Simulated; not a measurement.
# BNH (doublet): B3LYP, wB97M-V over a scan of the distance B1–N2, 6-31G

Aim: run BNH (doublet) with these functionals over a scan of the distance B1–N2, and hold them against the top wave-function level at the same points.

The runs use an electronic-structure code, Gaussian basis; 6-31G, all electrons in the functionals.

The runs, in order: B3LYP, wB97M-V, at 0.986 Å; 1.098 Å; 1.234 Å; 1.384 Å; 1.525 Å; 1.711 Å; 1.951 Å; 2.320 Å; 2.704 Å; 3.354 Å; 4.209 Å.

24 further runs of the same task are left out: 5 for a known fault of the program, 16 that didn't finish, 3 set aside as unsound or not needed.

## Step 1: The system

The geometry derives from a PBE0/def2-TZVP stationary point (not a proven minimum). One bond is set to the value named and the two fragments are kept rigid.

3 atoms, charge 0, spin multiplicity 2.

Atoms are counted from 1 here; the program's logs count them from 0.

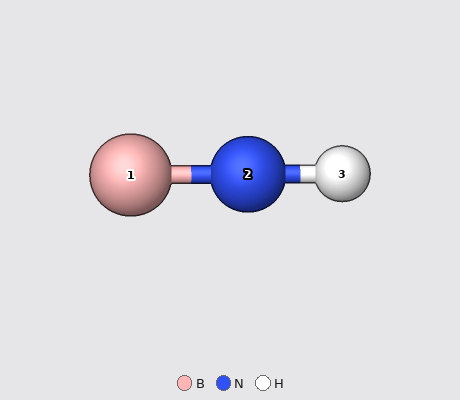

The structure; boron pink, nitrogen blue, hydrogen white; atoms are numbered from 1 in the order of the file.

No dispersion term is added; wB97M-V holds VV10 nonlocal correlation. B3LYP takes the VWN-RPA correlation.

The geometry shown and the zero of energy belong to the point 1.234 Å. The yardstick, FCI, and other wave-function levels (R restricted, U unrestricted, valence and pair active spaces) come from earlier runs.

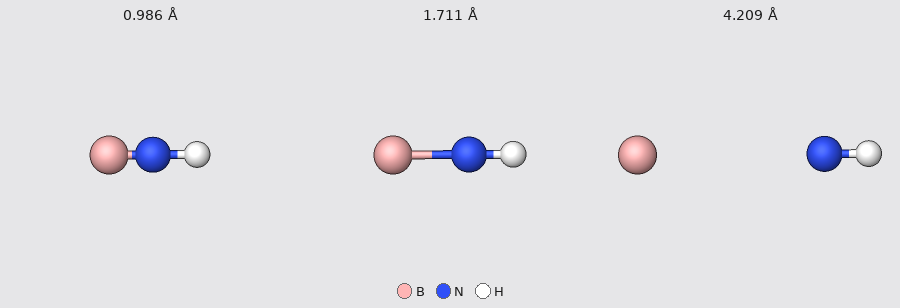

Three points of the scan; sticks are drawn by distance.

## Step 2: B3LYP, 0.986 Å

Contents of in.yaml:

```yaml
crystal:
  periodic: [false, false, false]
  atoms:
    - {symbol: B, position_ang: [0.000000, 0.000000, -0.988213]}
    - {symbol: N, position_ang: [0.000000, 0.000000, -0.002213]}
    - {symbol: H, position_ang: [0.000000, 0.000000, 0.990426]}
basis:
  gaussian: {orbitals: 6-31G}
magnetization: {spin_polarized: true, initial_magnetization: 1}
hamiltonian: {xc: {name: B3LYP}}
```

Run with:

```sh
$ dft run in.yaml --threads 1 --pin off --events-out ev --progress --plain --max-ram 2393MiB
```

Output:

```text
Functional definition: B3LYP
  name "B3LYP"
  cite "Stephens, Devlin, Chabalowski & Frisch, J. Phys. Chem. 98, 11623 (1994) doi:10.1021/j100096a001"
  cite "Becke, Phys. Rev. A 38, 3098 (1988) doi:10.1103/PhysRevA.38.3098"
  cite "Lee, Yang & Parr, Phys. Rev. B 37, 785 (1988) doi:10.1103/PhysRevB.37.785"
  cite "Vosko, Wilk & Nusair, Can. J. Phys. 58, 1200 (1980) doi:10.1139/p80-159"
  parameter a0 = 0.2
  parameter ax = 0.72
  parameter ac = 0.81
  exchange = (1 - a0 - ax)*slater_x + ax*b88_x + a0*exact_x
  correlation = (1 - ac)*vwn_rpa_c + ac*lyp_c
290 factors; integrals over basis functions are off by at most 1.5e-4 eV
mean field evaluation 1: about -2166.6321 eV, gradient 4.5e1 eV
mean field evaluation 2: about -2154.8454 eV, gradient 6.6e1 eV
mean field evaluation 4: about -2174.6309 eV, gradient 1.5e0 eV
mean field evaluation 8: about -2174.6438 eV, gradient 4.0e-3 eV
mean field -2174.64383187 eV, -79.9166867945 hartree, gradient 8.7e-6 eV, S^2 0.755184; 0 other end points of the search recorded, 0 dependent functions left out
reference -2174.64397059 eV, -79.9166918925 hartree; 7, 6 occupied and 13, 14 virtual orbitals, 290 factors
Total energy: -2174.64397059 eV, -79.9166918925 hartree
```

Wall time 0.37 s (1 thread of Arm Neoverse V2, shared host).

From the report: ⟨S²⟩ of the determinant 0.755 (pure doublet: 0.75).

## Step 3: B3LYP, 1.098 Å

Contents of in.yaml:

```yaml
crystal:
  periodic: [false, false, false]
  atoms:
    - {symbol: B, position_ang: [0.000000, 0.000000, 1.062880]}
    - {symbol: N, position_ang: [0.000000, 0.000000, -0.035120]}
    - {symbol: H, position_ang: [0.000000, 0.000000, -1.027759]}
basis:
  gaussian: {orbitals: 6-31G}
magnetization: {spin_polarized: true, initial_magnetization: 1}
hamiltonian: {xc: {name: B3LYP}}
```

The command is unchanged.

Output (excerpt; [...] marks lines left out):

```text
Functional definition: B3LYP
  name "B3LYP"
  cite "Stephens, Devlin, Chabalowski & Frisch, J. Phys. Chem. 98, 11623 (1994) doi:10.1021/j100096a001"
  cite "Becke, Phys. Rev. A 38, 3098 (1988) doi:10.1103/PhysRevA.38.3098"
  cite "Lee, Yang & Parr, Phys. Rev. B 37, 785 (1988) doi:10.1103/PhysRevB.37.785"
  cite "Vosko, Wilk & Nusair, Can. J. Phys. 58, 1200 (1980) doi:10.1139/p80-159"
[...]
290 factors; integrals over basis functions are off by at most 1.6e-4 eV
[...]
mean field -2178.32372353 eV, -80.0519203189 hartree, gradient 1.6e-5 eV, S^2 0.757877; 0 other end points of the search recorded, 0 dependent functions left out
reference -2178.32386647 eV, -80.0519255719 hartree; 7, 6 occupied and 13, 14 virtual orbitals, 290 factors
Total energy: -2178.32386647 eV, -80.0519255719 hartree
```

Run time: 0.39 s. Hardware: 1 thread of Arm Neoverse V2, shared host.

From the report: ⟨S²⟩ of the determinant 0.758 (pure doublet: 0.75).

## Step 4: B3LYP, 1.234 Å

Contents of in.yaml:

```yaml
crystal:
  periodic: [false, false, false]
  atoms:
    - {symbol: B, position_ang: [0.000000, 0.000000, 1.153245]}
    - {symbol: N, position_ang: [0.000000, 0.000000, -0.080303]}
    - {symbol: H, position_ang: [0.000000, 0.000000, -1.072942]}
basis:
  gaussian: {orbitals: 6-31G}
magnetization: {spin_polarized: true, initial_magnetization: 1}
hamiltonian: {xc: {name: B3LYP}}
```

Launched as before.

Output (excerpt; [...] marks lines left out):

```text
Functional definition: B3LYP
  name "B3LYP"
  cite "Stephens, Devlin, Chabalowski & Frisch, J. Phys. Chem. 98, 11623 (1994) doi:10.1021/j100096a001"
  cite "Becke, Phys. Rev. A 38, 3098 (1988) doi:10.1103/PhysRevA.38.3098"
  cite "Lee, Yang & Parr, Phys. Rev. B 37, 785 (1988) doi:10.1103/PhysRevB.37.785"
  cite "Vosko, Wilk & Nusair, Can. J. Phys. 58, 1200 (1980) doi:10.1139/p80-159"
[...]
290 factors; integrals over basis functions are off by at most 1.8e-4 eV
[...]
mean field -2179.57229577 eV, -80.0978045022 hartree, gradient 4.8e-5 eV, S^2 0.763739; 0 other end points of the search recorded, 0 dependent functions left out
reference -2179.57244556 eV, -80.0978100069 hartree; 7, 6 occupied and 13, 14 virtual orbitals, 290 factors
Total energy: -2179.57244556 eV, -80.0978100069 hartree
```

It took 0.42 s on 1 thread of Arm Neoverse V2, shared host.

From the report: ⟨S²⟩ of the determinant 0.764 (pure doublet: 0.75).

## Step 5: B3LYP, 1.384 Å

Contents of in.yaml:

```yaml
crystal:
  periodic: [false, false, false]
  atoms:
    - {symbol: B, position_ang: [0.000000, 0.000000, 1.253546]}
    - {symbol: N, position_ang: [0.000000, 0.000000, -0.130454]}
    - {symbol: H, position_ang: [0.000000, 0.000000, -1.123093]}
basis:
  gaussian: {orbitals: 6-31G}
magnetization: {spin_polarized: true, initial_magnetization: 1}
hamiltonian: {xc: {name: B3LYP}}
```

Launched as before.

Output (excerpt; [...] marks lines left out):

```text
Functional definition: B3LYP
  name "B3LYP"
  cite "Stephens, Devlin, Chabalowski & Frisch, J. Phys. Chem. 98, 11623 (1994) doi:10.1021/j100096a001"
  cite "Becke, Phys. Rev. A 38, 3098 (1988) doi:10.1103/PhysRevA.38.3098"
  cite "Lee, Yang & Parr, Phys. Rev. B 37, 785 (1988) doi:10.1103/PhysRevB.37.785"
  cite "Vosko, Wilk & Nusair, Can. J. Phys. 58, 1200 (1980) doi:10.1139/p80-159"
[...]
290 factors; integrals over basis functions are off by at most 1.9e-4 eV
[...]
mean field -2178.95480380 eV, -80.0751120911 hartree, gradient 1.9e-5 eV, S^2 0.778810; 0 other end points of the search recorded, 0 dependent functions left out
reference -2178.95496197 eV, -80.0751179037 hartree; 7, 6 occupied and 13, 14 virtual orbitals, 290 factors
Total energy: -2178.95496197 eV, -80.0751179037 hartree
```

Run time: 0.48 s. Hardware: 1 thread of Arm Neoverse V2, shared host.

From the report: ⟨S²⟩ of the determinant 0.779 (pure doublet: 0.75).

From 1.234 Å: +59.6 kJ/mol.

## Step 6: B3LYP, 1.525 Å

Contents of in.yaml:

```yaml
crystal:
  periodic: [false, false, false]
  atoms:
    - {symbol: B, position_ang: [0.000000, 0.000000, 1.347546]}
    - {symbol: N, position_ang: [0.000000, 0.000000, -0.177454]}
    - {symbol: H, position_ang: [0.000000, 0.000000, -1.170093]}
basis:
  gaussian: {orbitals: 6-31G}
magnetization: {spin_polarized: true, initial_magnetization: 1}
hamiltonian: {xc: {name: B3LYP}}
```

The command is unchanged.

Output (excerpt; [...] marks lines left out):

```text
Functional definition: B3LYP
  name "B3LYP"
  cite "Stephens, Devlin, Chabalowski & Frisch, J. Phys. Chem. 98, 11623 (1994) doi:10.1021/j100096a001"
  cite "Becke, Phys. Rev. A 38, 3098 (1988) doi:10.1103/PhysRevA.38.3098"
  cite "Lee, Yang & Parr, Phys. Rev. B 37, 785 (1988) doi:10.1103/PhysRevB.37.785"
  cite "Vosko, Wilk & Nusair, Can. J. Phys. 58, 1200 (1980) doi:10.1139/p80-159"
[...]
290 factors; integrals over basis functions are off by at most 2.2e-4 eV
[...]
mean field -2177.57160910 eV, -80.0242806234 hartree, gradient 1.9e-5 eV, S^2 0.819567; 1 other end points of the search recorded, 0 dependent functions left out
reference -2177.57177464 eV, -80.0242867070 hartree; 7, 6 occupied and 13, 14 virtual orbitals, 290 factors
Total energy: -2177.57177464 eV, -80.0242867070 hartree
```

Run time: 0.51 s. Hardware: 1 thread of Arm Neoverse V2, shared host.

From the report: ⟨S²⟩ of the determinant 0.820 (pure doublet: 0.75).

From 1.234 Å: +193.0 kJ/mol.

## Step 7: B3LYP, 1.711 Å

Contents of in.yaml:

```yaml
crystal:
  periodic: [false, false, false]
  atoms:
    - {symbol: B, position_ang: [0.000000, 0.000000, 1.471546]}
    - {symbol: N, position_ang: [0.000000, 0.000000, -0.239454]}
    - {symbol: H, position_ang: [0.000000, 0.000000, -1.232093]}
basis:
  gaussian: {orbitals: 6-31G}
magnetization: {spin_polarized: true, initial_magnetization: 1}
hamiltonian: {xc: {name: B3LYP}}
```

Launched as before.

Output (excerpt; [...] marks lines left out):

```text
Functional definition: B3LYP
  name "B3LYP"
  cite "Stephens, Devlin, Chabalowski & Frisch, J. Phys. Chem. 98, 11623 (1994) doi:10.1021/j100096a001"
  cite "Becke, Phys. Rev. A 38, 3098 (1988) doi:10.1103/PhysRevA.38.3098"
  cite "Lee, Yang & Parr, Phys. Rev. B 37, 785 (1988) doi:10.1103/PhysRevB.37.785"
  cite "Vosko, Wilk & Nusair, Can. J. Phys. 58, 1200 (1980) doi:10.1139/p80-159"
[...]
290 factors; integrals over basis functions are off by at most 2.7e-4 eV
[...]
mean field -2176.36220712 eV, -79.9798359203 hartree, gradient 3.5e-6 eV, S^2 0.758397; 5 other end points of the search recorded, 0 dependent functions left out
reference -2176.36237064 eV, -79.9798419296 hartree; 7, 6 occupied and 13, 14 virtual orbitals, 290 factors
Total energy: -2176.36237064 eV, -79.9798419296 hartree
```

Wall time 0.9 s (1 thread of Arm Neoverse V2, shared host).

From the report: ⟨S²⟩ of the determinant 0.758 (pure doublet: 0.75).

From 1.234 Å: +309.7 kJ/mol.

## Step 8: B3LYP, 1.951 Å

Contents of in.yaml:

```yaml
crystal:
  periodic: [false, false, false]
  atoms:
    - {symbol: B, position_ang: [0.000000, 0.000000, 1.631546]}
    - {symbol: N, position_ang: [0.000000, 0.000000, -0.319454]}
    - {symbol: H, position_ang: [0.000000, 0.000000, -1.312093]}
basis:
  gaussian: {orbitals: 6-31G}
magnetization: {spin_polarized: true, initial_magnetization: 1}
hamiltonian: {xc: {name: B3LYP}}
```

Same command.

Output (excerpt; [...] marks lines left out):

```text
Functional definition: B3LYP
  name "B3LYP"
  cite "Stephens, Devlin, Chabalowski & Frisch, J. Phys. Chem. 98, 11623 (1994) doi:10.1021/j100096a001"
  cite "Becke, Phys. Rev. A 38, 3098 (1988) doi:10.1103/PhysRevA.38.3098"
  cite "Lee, Yang & Parr, Phys. Rev. B 37, 785 (1988) doi:10.1103/PhysRevB.37.785"
  cite "Vosko, Wilk & Nusair, Can. J. Phys. 58, 1200 (1980) doi:10.1139/p80-159"
[...]
290 factors; integrals over basis functions are off by at most 3.2e-4 eV
[...]
mean field -2175.20770911 eV, -79.9374089010 hartree, gradient 4.4e-5 eV, S^2 0.788022; 2 other end points of the search recorded, 0 dependent functions left out
reference -2175.20787792 eV, -79.9374151047 hartree; 7, 6 occupied and 13, 14 virtual orbitals, 290 factors
Total energy: -2175.20787792 eV, -79.9374151047 hartree
```

It took 0.72 s on 1 thread of Arm Neoverse V2, shared host.

From the report: ⟨S²⟩ of the determinant 0.788 (pure doublet: 0.75).

From 1.234 Å: +421.1 kJ/mol.

## Step 9: B3LYP, 2.320 Å

Contents of in.yaml:

```yaml
crystal:
  periodic: [false, false, false]
  atoms:
    - {symbol: B, position_ang: [0.000000, 0.000000, 1.877546]}
    - {symbol: N, position_ang: [0.000000, 0.000000, -0.442454]}
    - {symbol: H, position_ang: [0.000000, 0.000000, -1.435093]}
basis:
  gaussian: {orbitals: 6-31G}
magnetization: {spin_polarized: true, initial_magnetization: 1}
hamiltonian: {xc: {name: B3LYP}}
```

The command is unchanged.

Output (excerpt; [...] marks lines left out):

```text
Functional definition: B3LYP
  name "B3LYP"
  cite "Stephens, Devlin, Chabalowski & Frisch, J. Phys. Chem. 98, 11623 (1994) doi:10.1021/j100096a001"
  cite "Becke, Phys. Rev. A 38, 3098 (1988) doi:10.1103/PhysRevA.38.3098"
  cite "Lee, Yang & Parr, Phys. Rev. B 37, 785 (1988) doi:10.1103/PhysRevB.37.785"
  cite "Vosko, Wilk & Nusair, Can. J. Phys. 58, 1200 (1980) doi:10.1139/p80-159"
[...]
290 factors; integrals over basis functions are off by at most 3.5e-4 eV
[...]
mean field -2173.88683164 eV, -79.8888675495 hartree, gradient 6.1e-5 eV, S^2 1.235227; 4 other end points of the search recorded, 0 dependent functions left out
reference -2173.88700403 eV, -79.8888738845 hartree; 7, 6 occupied and 13, 14 virtual orbitals, 290 factors
Total energy: -2173.88700403 eV, -79.8888738845 hartree
```

It took 0.9 s on 1 thread of Arm Neoverse V2, shared host.

From the report: ⟨S²⟩ of the determinant 1.235 (pure doublet: 0.75).

From 1.234 Å: +548.6 kJ/mol.

## Step 10: B3LYP, 2.704 Å

Contents of in.yaml:

```yaml
crystal:
  periodic: [false, false, false]
  atoms:
    - {symbol: B, position_ang: [0.000000, 0.000000, 2.133546]}
    - {symbol: N, position_ang: [0.000000, 0.000000, -0.570454]}
    - {symbol: H, position_ang: [0.000000, 0.000000, -1.563093]}
basis:
  gaussian: {orbitals: 6-31G}
magnetization: {spin_polarized: true, initial_magnetization: 1}
hamiltonian: {xc: {name: B3LYP}}
```

Same command.

Output (excerpt; [...] marks lines left out):

```text
Functional definition: B3LYP
  name "B3LYP"
  cite "Stephens, Devlin, Chabalowski & Frisch, J. Phys. Chem. 98, 11623 (1994) doi:10.1021/j100096a001"
  cite "Becke, Phys. Rev. A 38, 3098 (1988) doi:10.1103/PhysRevA.38.3098"
  cite "Lee, Yang & Parr, Phys. Rev. B 37, 785 (1988) doi:10.1103/PhysRevB.37.785"
  cite "Vosko, Wilk & Nusair, Can. J. Phys. 58, 1200 (1980) doi:10.1139/p80-159"
[...]
290 factors; integrals over basis functions are off by at most 3.7e-4 eV
[...]
mean field -2173.33992776 eV, -79.8687692025 hartree, gradient 2.4e-5 eV, S^2 1.557763; 10 other end points of the search recorded, 0 dependent functions left out
reference -2173.34009709 eV, -79.8687754253 hartree; 7, 6 occupied and 13, 14 virtual orbitals, 290 factors
Total energy: -2173.34009709 eV, -79.8687754253 hartree
```

Wall time 1.3 s (1 thread of Arm Neoverse V2, shared host).

From the report: ⟨S²⟩ of the determinant 1.558 (pure doublet: 0.75). The determinant is far from a pure spin state, so its energy mixes those of several spin states (harmless only where they are near-degenerate, as at dissociation).

From 1.234 Å: +601.3 kJ/mol.

## Step 11: B3LYP, 3.354 Å

Contents of in.yaml:

```yaml
crystal:
  periodic: [false, false, false]
  atoms:
    - {symbol: B, position_ang: [0.000000, 0.000000, 2.566880]}
    - {symbol: N, position_ang: [0.000000, 0.000000, -0.787120]}
    - {symbol: H, position_ang: [0.000000, 0.000000, -1.779759]}
basis:
  gaussian: {orbitals: 6-31G}
magnetization: {spin_polarized: true, initial_magnetization: 1}
hamiltonian: {xc: {name: B3LYP}}
```

Launched as before.

Output (excerpt; [...] marks lines left out):

```text
Functional definition: B3LYP
  name "B3LYP"
  cite "Stephens, Devlin, Chabalowski & Frisch, J. Phys. Chem. 98, 11623 (1994) doi:10.1021/j100096a001"
  cite "Becke, Phys. Rev. A 38, 3098 (1988) doi:10.1103/PhysRevA.38.3098"
  cite "Lee, Yang & Parr, Phys. Rev. B 37, 785 (1988) doi:10.1103/PhysRevB.37.785"
  cite "Vosko, Wilk & Nusair, Can. J. Phys. 58, 1200 (1980) doi:10.1139/p80-159"
[...]
290 factors; integrals over basis functions are off by at most 3.9e-4 eV
[...]
mean field -2173.08895302 eV, -79.8595460511 hartree, gradient 2.6e-6 eV, S^2 1.723994; 12 other end points of the search recorded, 0 dependent functions left out
reference -2173.08912503 eV, -79.8595523720 hartree; 7, 6 occupied and 13, 14 virtual orbitals, 290 factors
Total energy: -2173.08912503 eV, -79.8595523720 hartree
```

It took 1.8 s on 1 thread of Arm Neoverse V2, shared host.

From the report: ⟨S²⟩ of the determinant 1.724 (pure doublet: 0.75). The determinant is far from a pure spin state, so its energy mixes those of several spin states (harmless only where they are near-degenerate, as at dissociation).

From 1.234 Å: +625.5 kJ/mol.

## Step 12: B3LYP, 4.209 Å

Contents of in.yaml:

```yaml
crystal:
  periodic: [false, false, false]
  atoms:
    - {symbol: B, position_ang: [0.000000, 0.000000, -3.136880]}
    - {symbol: N, position_ang: [0.000000, 0.000000, 1.072120]}
    - {symbol: H, position_ang: [0.000000, 0.000000, 2.064759]}
basis:
  gaussian: {orbitals: 6-31G}
magnetization: {spin_polarized: true, initial_magnetization: 1}
hamiltonian: {xc: {name: B3LYP}}
```

The command is unchanged.

Output (excerpt; [...] marks lines left out):

```text
Functional definition: B3LYP
  name "B3LYP"
  cite "Stephens, Devlin, Chabalowski & Frisch, J. Phys. Chem. 98, 11623 (1994) doi:10.1021/j100096a001"
  cite "Becke, Phys. Rev. A 38, 3098 (1988) doi:10.1103/PhysRevA.38.3098"
  cite "Lee, Yang & Parr, Phys. Rev. B 37, 785 (1988) doi:10.1103/PhysRevB.37.785"
  cite "Vosko, Wilk & Nusair, Can. J. Phys. 58, 1200 (1980) doi:10.1139/p80-159"
[...]
290 factors; integrals over basis functions are off by at most 4.1e-4 eV
[...]
mean field -2173.02475280 eV, -79.8571867364 hartree, gradient 4.2e-6 eV, S^2 1.753147; 8 other end points of the search recorded, 0 dependent functions left out
reference -2173.02493748 eV, -79.8571935231 hartree; 7, 6 occupied and 13, 14 virtual orbitals, 290 factors
Total energy: -2173.02493748 eV, -79.8571935231 hartree
```

Wall time 1.6 s (1 thread of Arm Neoverse V2, shared host).

From the report: ⟨S²⟩ of the determinant 1.753 (pure doublet: 0.75). The determinant is far from a pure spin state, so its energy mixes those of several spin states (harmless only where they are near-degenerate, as at dissociation).

From 1.234 Å: +631.7 kJ/mol.

## Step 13: wB97M-V, 0.986 Å

Contents of in.yaml:

```yaml
crystal:
  periodic: [false, false, false]
  atoms:
    - {symbol: B, position_ang: [0.000000, 0.000000, -0.988213]}
    - {symbol: N, position_ang: [0.000000, 0.000000, -0.002213]}
    - {symbol: H, position_ang: [0.000000, 0.000000, 0.990426]}
basis:
  gaussian: {orbitals: 6-31G}
magnetization: {spin_polarized: true, initial_magnetization: 1}
hamiltonian: {xc: {name: wB97M-V}}
output: {forces: true, orbitals: {seedname: orbitals}}
```

Same command.

Output (excerpt; [...] marks lines left out):

```text
Functional definition: wB97M-V
  name "wB97M-V"
  cite "Mardirossian & Head-Gordon, J. Chem. Phys. 144, 214110 (2016) doi:10.1063/1.4952647"
  cite "Becke, J. Chem. Phys. 107, 8554 (1997) doi:10.1063/1.475007"
  cite "Vydrov & Van Voorhis, J. Chem. Phys. 133, 244103 (2010) doi:10.1063/1.3521275"
  # Of w^i u^j: cxij and so on, Table III.
[...]
  gx(w, u) = 1 - cx + cx01*u + cx10*w
  gss(w, u) = css00 + css04*u^4 + css10*w + css20*w^2 + css43*w^4*u^3
  gos(w, u) = cos00 + cos10*w + (cos20 + cos21*u)*w^2 + (cos60 + cos61*u)*w^6
[...]
      + integral(e_c_pw_mod_opposite_spin*gos(b97_w_opposite, b97_u_opposite)) + vv10(b, c)
290 factors; integrals over basis functions are off by at most 1.5e-4 eV
91 factors; integrals over basis functions are off by at most 5.2e-6 eV
[...]
mean field -2173.61968717 eV, -79.8790501710 hartree, gradient 2.4e-5 eV, S^2 0.755856; 0 other end points of the search recorded, 0 dependent functions left out
[...]
reference -2173.61970724 eV, -79.8790509089 hartree; 7, 6 occupied and 13, 14 virtual orbitals, 290 factors
Total energy: -2173.61970724 eV, -79.8790509089 hartree
Atom 0 at     0.000000     0.000000    -0.988213 Å, force     0.000000     0.000000   -49.234393 eV/Å
Atom 1 at     0.000000     0.000000    -0.002213 Å, force    -0.000000    -0.000000    49.401522 eV/Å
Atom 2 at     0.000000     0.000000     0.990426 Å, force    -0.000000     0.000000    -0.167129 eV/Å
Dipole moment:     0.000000     0.000000     0.229307 e Å
```

Run time: 1.8 s. Hardware: 1 thread of Arm Neoverse V2, shared host.

From the report: ⟨S²⟩ of the determinant 0.756 (pure doublet: 0.75).

## Step 14: wB97M-V, 1.098 Å

Contents of in.yaml:

```yaml
crystal:
  periodic: [false, false, false]
  atoms:
    - {symbol: B, position_ang: [0.000000, 0.000000, 1.062880]}
    - {symbol: N, position_ang: [0.000000, 0.000000, -0.035120]}
    - {symbol: H, position_ang: [0.000000, 0.000000, -1.027759]}
basis:
  gaussian: {orbitals: 6-31G}
magnetization: {spin_polarized: true, initial_magnetization: 1}
hamiltonian: {xc: {name: wB97M-V}}
output: {forces: true, orbitals: {seedname: orbitals}}
```

Launched as before.

Output (excerpt; [...] marks lines left out):

```text
Functional definition: wB97M-V
  name "wB97M-V"
  cite "Mardirossian & Head-Gordon, J. Chem. Phys. 144, 214110 (2016) doi:10.1063/1.4952647"
  cite "Becke, J. Chem. Phys. 107, 8554 (1997) doi:10.1063/1.475007"
  cite "Vydrov & Van Voorhis, J. Chem. Phys. 133, 244103 (2010) doi:10.1063/1.3521275"
  # Of w^i u^j: cxij and so on, Table III.
[...]
  gx(w, u) = 1 - cx + cx01*u + cx10*w
  gss(w, u) = css00 + css04*u^4 + css10*w + css20*w^2 + css43*w^4*u^3
  gos(w, u) = cos00 + cos10*w + (cos20 + cos21*u)*w^2 + (cos60 + cos61*u)*w^6
[...]
      + integral(e_c_pw_mod_opposite_spin*gos(b97_w_opposite, b97_u_opposite)) + vv10(b, c)
290 factors; integrals over basis functions are off by at most 1.6e-4 eV
91 factors; integrals over basis functions are off by at most 6.0e-6 eV
[...]
mean field -2177.31175970 eV, -80.0147313339 hartree, gradient 3.9e-5 eV, S^2 0.758598; 0 other end points of the search recorded, 0 dependent functions left out
[...]
reference -2177.31178020 eV, -80.0147320874 hartree; 7, 6 occupied and 13, 14 virtual orbitals, 290 factors
Total energy: -2177.31178020 eV, -80.0147320874 hartree
Atom 0 at     0.000000     0.000000     1.062880 Å, force     0.000000    -0.000000    19.607959 eV/Å
Atom 1 at     0.000000     0.000000    -0.035120 Å, force    -0.000000     0.000000   -19.679733 eV/Å
Atom 2 at     0.000000     0.000000    -1.027759 Å, force     0.000000    -0.000000     0.071774 eV/Å
Dipole moment:     0.000000    -0.000000    -0.167106 e Å
```

Run time: 1.6 s. Hardware: 1 thread of Arm Neoverse V2, shared host.

From the report: ⟨S²⟩ of the determinant 0.759 (pure doublet: 0.75).

[end of part 1 of 2]
